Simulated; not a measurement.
# Ca vacancy in CaV₂O₆: how the atoms around it move

A Ca vacancy in CaV₂O₆, a crystal with space group C2/m: charge state +1, in a supercell of 35 atoms whose total spin moment was set to 3 μB. The atoms were relaxed with PBEsol.

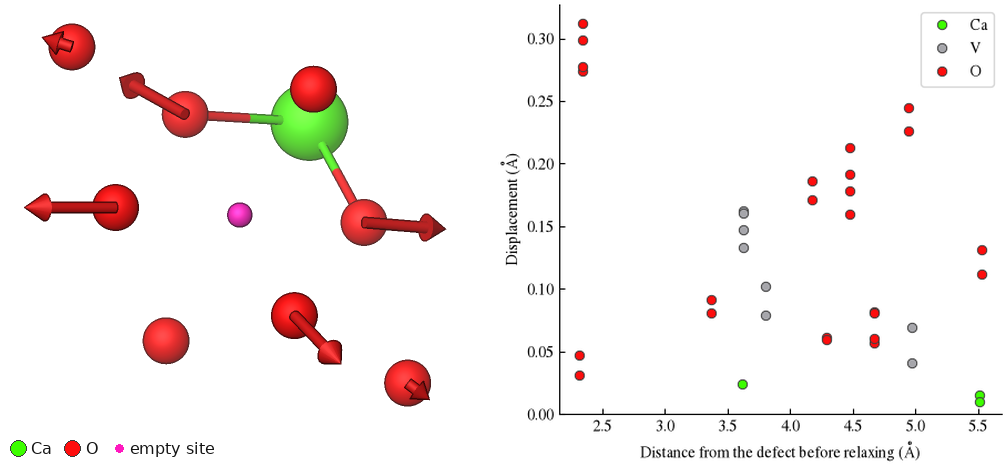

Left: the surroundings of the defect before relaxing, with arrows 5 times as long as the displacements. Right: how far each atom moves.

The nearest neighbours of the empty site are six O. Some of them move toward it and others away: O from 2.31–2.34 Å to 2.27–2.63 Å. The largest displacement is 0.31 Å; beyond 3.6 Å, half the shortest distance between a defect and its periodic image, no atom moves by more than 0.25 Å.

Cost of the run (relaxation of atoms, PBEsol, spin-polarised, Ca3V8O24, 35 atoms, charge +1, k-mesh 1×1×1, cutoff 420 eV): 4.1 min of wall time on 2 threads of Arm Neoverse V2, shared host.
